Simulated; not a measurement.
# CH5AlS: one molecule under many settings, part 2 of 2

Gaussian basis; the settings change from run to run. Earlier steps stand in the parts before.

## 6. B3LYP/ANO-RCC-VTZP

This run has D3(BJ) with three-body dispersion.

in.yaml

```yaml
crystal:
  periodic: [false, false, false]
  atoms:
    - {symbol: C, position_ang: [-0.729037, 1.066682, -0.417875]}
    - {symbol: Al, position_ang: [0.571500, -0.326575, -0.037903]}
    - {symbol: S, position_ang: [-0.003731, -1.933243, 1.331902]}
    - {symbol: H, position_ang: [-0.342770, 2.048268, -0.124316]}
    - {symbol: H, position_ang: [-1.676349, 0.908561, 0.102414]}
    - {symbol: H, position_ang: [-0.938042, 1.121302, -1.491202]}
    - {symbol: H, position_ang: [2.030232, -0.381199, -0.654312]}
    - {symbol: H, position_ang: [1.180296, -2.560898, 1.235491]}
basis:
  gaussian: {orbitals: ANO-RCC-VTZP}
hamiltonian: {xc: {name: B3LYP}, dispersion: d3bjatm}
```

Run with:

```sh
dft run in.yaml --threads 2 --pin off --events-out ev --progress --plain --max-ram 32768MiB --backend cpu
```

The log of the run:

```text
Functional definition: B3LYP
  name "B3LYP"
  cite "Stephens, Devlin, Chabalowski & Frisch, J. Phys. Chem. 98, 11623 (1994) doi:10.1021/j100096a001"
  cite "Becke, Phys. Rev. A 38, 3098 (1988) doi:10.1103/PhysRevA.38.3098"
  cite "Lee, Yang & Parr, Phys. Rev. B 37, 785 (1988) doi:10.1103/PhysRevB.37.785"
  cite "Vosko, Wilk & Nusair, Can. J. Phys. 58, 1200 (1980) doi:10.1139/p80-159"
  parameter a0 = 0.2
  parameter ax = 0.72
  parameter ac = 0.81
  exchange = (1 - a0 - ax)*slater_x + ax*b88_x + a0*exact_x
  correlation = (1 - ac)*vwn_rpa_c + ac*lyp_c
1236 factors; their error is unknown
mean field evaluation 1: about -18589.0823 eV, gradient 5.8e1 eV
mean field evaluation 2: about -18583.7770 eV, gradient 6.7e1 eV
mean field evaluation 4: about -18596.8238 eV, gradient 2.5e0 eV
mean field evaluation 8: about -18596.8427 eV, gradient 3.6e-2 eV
mean field -18596.88941352 eV, -683.4230805224 hartree, gradient 4.8e-5 eV, S^2 0.000000; 0 other end points of the search recorded, 0 dependent functions left out
reference -18596.88971995 eV, -683.4230917834 hartree; 20, 20 occupied and 148, 148 virtual orbitals, 1236 factors
Total energy: -18597.14654225 eV, -683.4325298289 hartree
Relativity: scalar
```

It took 9.6 s on 2 threads, shared host.

## 7. SVWN5/def2-SVPD

Edit in.yaml of step 6 so:

```diff
@@ -12,3 +12,4 @@
 basis:
-  gaussian: {orbitals: ANO-RCC-VTZP}
-hamiltonian: {xc: {name: B3LYP}, dispersion: d3bjatm}
+  gaussian: {orbitals: def2-SVPD}
+hamiltonian: {xc: {name: SVWN5}}
+output: {forces: true}
```

The command is unchanged.

The log of the run:

```text
Functional definition: SVWN5
  name "SVWN5"
  cite "Dirac, Proc. Camb. Phil. Soc. 26, 376 (1930) doi:10.1017/S0305004100016108"
  cite "Slater, Phys. Rev. 81, 385 (1951) doi:10.1103/PhysRev.81.385"
  cite "Vosko, Wilk & Nusair, Can. J. Phys. 58, 1200 (1980) doi:10.1139/p80-159"
  exchange = slater_x
  correlation = vwn5_c
988 factors; their error is unknown
mean field evaluation 1: about -18459.8959 eV, gradient 6.1e1 eV
mean field evaluation 2: about -18444.2955 eV, gradient 8.7e1 eV
mean field evaluation 4: about -18469.1240 eV, gradient 4.5e0 eV
mean field evaluation 8: about -18469.1970 eV, gradient 1.4e-1 eV
mean field evaluation 16: about -18469.1530 eV, gradient 7.0e-5 eV
mean field -18469.15296507 eV, -678.7288526250 hartree, gradient 1.8e-5 eV, S^2 0.000000; 0 other end points of the search recorded, 0 dependent functions left out
the calculation of the forces begins
reference -18469.15301748 eV, -678.7288545509 hartree; 20, 20 occupied and 91, 91 virtual orbitals, 988 factors
Total energy: -18469.15301748 eV, -678.7288545509 hartree
Atom 0 at    -0.729037     1.066682    -0.417875 Å, force     0.426422    -0.525957     0.172917 eV/Å
Atom 1 at     0.571500    -0.326575    -0.037903 Å, force    -0.170923     0.167731    -0.039895 eV/Å
Atom 2 at    -0.003731    -1.933243     1.331902 Å, force    -0.521231     0.241981     0.066039 eV/Å
Atom 3 at    -0.342770     2.048268    -0.124316 Å, force     0.202198     0.477580     0.142557 eV/Å
Atom 4 at    -1.676349     0.908561     0.102414 Å, force    -0.488723    -0.079971     0.267598 eV/Å
Atom 5 at    -0.938042     1.121302    -1.491202 Å, force    -0.090440     0.021205    -0.530806 eV/Å
Atom 6 at     2.030232    -0.381199    -0.654312 Å, force     0.137701    -0.035800    -0.036775 eV/Å
Atom 7 at     1.180296    -2.560898     1.235491 Å, force     0.504996    -0.266768    -0.041634 eV/Å
Dipole moment:     0.063014     0.164110    -0.141648 e Å
```

Run time: 3.3 s. Hardware: 2 threads, shared host.

Largest force 0.699 eV/Å, dipole 1.08 D.

## 8. wB97X/6-31++G**

Edit in.yaml of step 7 so:

```diff
@@ -12,4 +12,4 @@
 basis:
-  gaussian: {orbitals: def2-SVPD}
-hamiltonian: {xc: {name: SVWN5}}
+  gaussian: {orbitals: "6-31++G**"}
+hamiltonian: {xc: {name: wB97X}}
 output: {forces: true}
```

Same command.

The log of the run:

```text
Functional definition: wB97X
  name "wB97X"
  cite "Chai & Head-Gordon, J. Chem. Phys. 128, 084106 (2008) doi:10.1063/1.2834918"
  cite "Becke, J. Chem. Phys. 107, 8554 (1997) doi:10.1063/1.475007"
  parameter omega = 0.3/bohr
  parameter cx = 0.157706
  parameter cx1 = 0.726479
  parameter cx2 = 1.04760
  parameter cx3 = -5.70635
  parameter cx4 = 13.2794
  parameter css1 = -4.33879
  parameter css2 = 18.2308
  parameter css3 = -31.7430
  parameter css4 = 17.2901
  parameter cos1 = 2.37031
  parameter cos2 = -11.3995
  parameter cos3 = 6.58405
  parameter cos4 = -3.78132
  # The coefficients of nought are those of the uniform gas.
  exchange = spin_sum(e_x_unif_sr(omega)*poly(b97_u_x, 1 - cx, cx1, cx2, cx3, cx4)) + cx*exact_x_sr(omega)
      + exact_x_lr(omega)
  correlation = spin_sum(e_c_pw_same_spin*poly(b97_u_same, 1, css1, css2, css3, css4))
      + integral(e_c_pw_opposite_spin*poly(b97_u_opposite, 1, cos1, cos2, cos3, cos4))
831 factors; integrals over basis functions are off by at most 1.3e-3 eV
254 factors; integrals over basis functions are off by at most 1.8e-5 eV
mean field evaluation 1: about -18546.6045 eV, gradient 4.1e1 eV
mean field evaluation 2: about -18548.6797 eV, gradient 2.9e1 eV
mean field evaluation 4: about -18550.8257 eV, gradient 7.2e-1 eV
mean field evaluation 8: about -18550.8885 eV, gradient 3.6e-2 eV
mean field evaluation 16: about -18550.8885 eV, gradient 3.5e-5 eV
mean field -18550.88850860 eV, -681.7325784473 hartree, gradient 3.5e-5 eV, S^2 0.000000; 0 other end points of the search recorded, 0 dependent functions left out
the calculation of the forces begins
reference -18550.88844905 eV, -681.7325762589 hartree; 20, 20 occupied and 75, 75 virtual orbitals, 831 factors
Total energy: -18550.88844905 eV, -681.7325762589 hartree
Atom 0 at    -0.729037     1.066682    -0.417875 Å, force     0.043235    -0.014251    -0.007648 eV/Å
Atom 1 at     0.571500    -0.326575    -0.037903 Å, force    -0.019758     0.019393    -0.005743 eV/Å
Atom 2 at    -0.003731    -1.933243     1.331902 Å, force     0.125723    -0.022278    -0.040817 eV/Å
Atom 3 at    -0.342770     2.048268    -0.124316 Å, force     0.004152     0.062990     0.013398 eV/Å
Atom 4 at    -1.676349     0.908561     0.102414 Å, force    -0.066766    -0.000112     0.029043 eV/Å
Atom 5 at    -0.938042     1.121302    -1.491202 Å, force    -0.026309     0.014956    -0.057569 eV/Å
Atom 6 at     2.030232    -0.381199    -0.654312 Å, force     0.003213    -0.029705     0.019363 eV/Å
Atom 7 at     1.180296    -2.560898     1.235491 Å, force    -0.063492    -0.030993     0.049973 eV/Å
Dipole moment:     0.148009     0.197608    -0.202901 e Å
```

Run time: 12 s. Hardware: 2 threads, shared host.

Largest force 0.134 eV/Å, dipole 1.53 D.

## 9. wPBEh/aug-cc-pVDZ

Edit in.yaml of step 8 so:

```diff
@@ -12,4 +12,3 @@
 basis:
-  gaussian: {orbitals: "6-31++G**"}
-hamiltonian: {xc: {name: wB97X}}
-output: {forces: true}
+  gaussian: {orbitals: aug-cc-pVDZ}
+hamiltonian: {xc: {name: wPBEh}}
```

Same command.

The log of the run:

```text
Functional definition: wPBEh
  name "wPBEh"
  cite "Heyd, Scuseria & Ernzerhof, J. Chem. Phys. 118, 8207 (2003) doi:10.1063/1.1564060"
  cite "Krukau, Vydrov, Izmaylov & Scuseria, J. Chem. Phys. 125, 224106 (2006) doi:10.1063/1.2404663"
  cite "Heyd & Scuseria, J. Chem. Phys. 120, 7274 (2004) doi:10.1063/1.1668634"
  cite "Ernzerhof & Perdew, J. Chem. Phys. 109, 3313 (1998) doi:10.1063/1.476928"
  cite "Perdew, Burke & Ernzerhof, Phys. Rev. Lett. 77, 3865 (1996) doi:10.1103/PhysRevLett.77.3865"
  parent pbe
  parameter a = 0.25
  parameter omega = 0.11/bohr
  exchange = wpbe_x - a*pbe_x_sr(omega) + a*exact_x_sr(omega)
  correlation = pbe_c
1271 factors; their error is unknown
198 factors; integrals over basis functions are off by at most 1.1e-6 eV
mean field evaluation 1: about -18536.8256 eV, gradient 5.6e1 eV
mean field evaluation 2: about -18531.4993 eV, gradient 6.6e1 eV
mean field evaluation 4: about -18544.7423 eV, gradient 2.5e0 eV
mean field evaluation 8: about -18544.7647 eV, gradient 4.1e-2 eV
mean field evaluation 16: about -18544.8983 eV, gradient 4.9e-5 eV
mean field -18544.89828523 eV, -681.5124417988 hartree, gradient 4.9e-5 eV, S^2 0.000000; 0 other end points of the search recorded, 0 dependent functions left out
reference -18544.89835650 eV, -681.5124444179 hartree; 20, 20 occupied and 102, 102 virtual orbitals, 1271 factors
Total energy: -18544.89835650 eV, -681.5124444179 hartree
```

Wall time 4.7 s (2 threads, shared host).

## 10. rPW86-PBE/x2c-TZVPPall

Set apart from the defaults: charge +1, multiplicity 2, D3(BJ) with three-body dispersion.

Edit in.yaml of step 9 so:

```diff
@@ -12,3 +12,6 @@
 basis:
-  gaussian: {orbitals: aug-cc-pVDZ}
-hamiltonian: {xc: {name: wPBEh}}
+  gaussian: {orbitals: x2c-TZVPPall}
+total_charge: 1
+magnetization: {spin_polarized: true, initial_magnetization: 1}
+hamiltonian: {xc: {name: rPW86-PBE}, dispersion: d3bjatm}
+output: {forces: true}
```

Same command.

The log of the run:

```text
Functional definition: rPW86-PBE
  name "rPW86-PBE"
  cite "Murray, Lee & Langreth, J. Chem. Theory Comput. 5, 2754 (2009) doi:10.1021/ct900365q"
  cite "Perdew, Burke & Ernzerhof, Phys. Rev. Lett. 77, 3865 (1996) doi:10.1103/PhysRevLett.77.3865"
  parent pbe
  exchange = rpw86_x
  correlation = pbe_c
1034 factors; their error is unknown
mean field evaluation 1: about -18588.1974 eV, gradient 6.2e1 eV
mean field evaluation 2: about -18492.4895 eV, gradient 1.1e2 eV
mean field evaluation 4: about -18599.4785 eV, gradient 3.0e1 eV
mean field evaluation 8: about -18604.6683 eV, gradient 1.0e1 eV
mean field evaluation 16: about -18605.5118 eV, gradient 9.2e-1 eV
mean field evaluation 32: about -18605.6245 eV, gradient 1.4e0 eV
mean field -18605.77220419 eV, -683.7495170586 hartree, gradient 2.5e-5 eV, S^2 0.753936; 4 other end points of the search recorded, 0 dependent functions left out
the calculation of the forces begins
reference -18605.77231463 eV, -683.7495211170 hartree; 20, 19 occupied and 165, 166 virtual orbitals, 1034 factors
Total energy: -18605.91290460 eV, -683.7546877032 hartree
Relativity: scalar
Atom 0 at    -0.729037     1.066682    -0.417875 Å, force    -0.627022     1.054818    -0.032260 eV/Å
Atom 1 at     0.571500    -0.326575    -0.037903 Å, force     0.499378     0.692640    -0.787337 eV/Å
Atom 2 at    -0.003731    -1.933243     1.331902 Å, force    -0.850807    -0.985665     0.582424 eV/Å
Atom 3 at    -0.342770     2.048268    -0.124316 Å, force     0.187816    -0.018269     0.089963 eV/Å
Atom 4 at    -1.676349     0.908561     0.102414 Å, force     0.001074    -0.315690     0.273653 eV/Å
Atom 5 at    -0.938042     1.121302    -1.491202 Å, force     0.291775    -0.311163    -0.224492 eV/Å
Atom 6 at     2.030232    -0.381199    -0.654312 Å, force     0.005526    -0.067254    -0.178821 eV/Å
Atom 7 at     1.180296    -2.560898     1.235491 Å, force     0.492260    -0.049417     0.276869 eV/Å
Dipole moment:     0.169763     0.062409    -0.110963 e Å
```

It took 29 s on 2 threads, shared host; peak memory 0.51 GiB.

Largest force 1.426 eV/Å, ⟨S²⟩ 0.754.

## 11. All runs side by side

```csv
level,charge,multiplicity,geometry,functions,energy (eV),time
r2SCAN50/cc-pVTZ-DK,0,3,relaxed,168,-18587.240,38 s
RPBE/x2c-TZVPPall,-1,2,scaled,185,-18592.402,34 s
rPW86-PBE/aug-pcseg-2,0,1,relaxed,261,-18573.491,65 s
SPW92/def2-TZVPP,0,1,relaxed,185,-18476.062,19 s
B3LYP/ANO-RCC-VTZP,0,1,relaxed,168,-18597.147,9.6 s
SVWN5/def2-SVPD,0,1,relaxed,111,-18469.153,3.3 s
wB97X/6-31++G**,0,1,relaxed,95,-18550.888,12 s
wPBEh/aug-cc-pVDZ,0,1,relaxed,122,-18544.898,4.7 s
rPW86-PBE/x2c-TZVPPall,1,2,relaxed,185,-18605.913,29 s
```

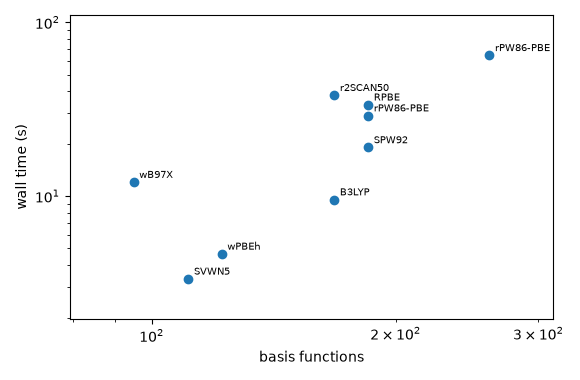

Wall time against the number of basis functions (shared host).

## 12. Summary of results

This closing draws on all 2 parts.

| quantity | value |
| --- | --- |
| runs | 9 |
| quickest | SVWN5/def2-SVPD, 3.3 s |
| slowest | rPW86-PBE/aug-pcseg-2, 65 s |
| spread of total energies, same state and geometry | 128.0 eV |
| dipole, same state and geometry | 1.01 to 1.53 D |

In words: rPW86-PBE/aug-pcseg-2 took 19 times as long as SVWN5/def2-SVPD. The jobs differ in tasks and options as well as level. The totals spread over 128 eV; they can't be compared across methods or bases. Some of these runs are scalar-relativistic and others not, which shifts the totals of all-electron atoms past neon by eV; core potentials, where a basis has them, take the core out of the total altogether. At the PBE0-D4/def2-TZVP geometry and in the same state, runs without warnings or point charges leave forces up to 0.70 eV/Å (SVWN5/def2-SVPD). At that geometry and state the dipole changes by 52 % between the lowest and highest value.
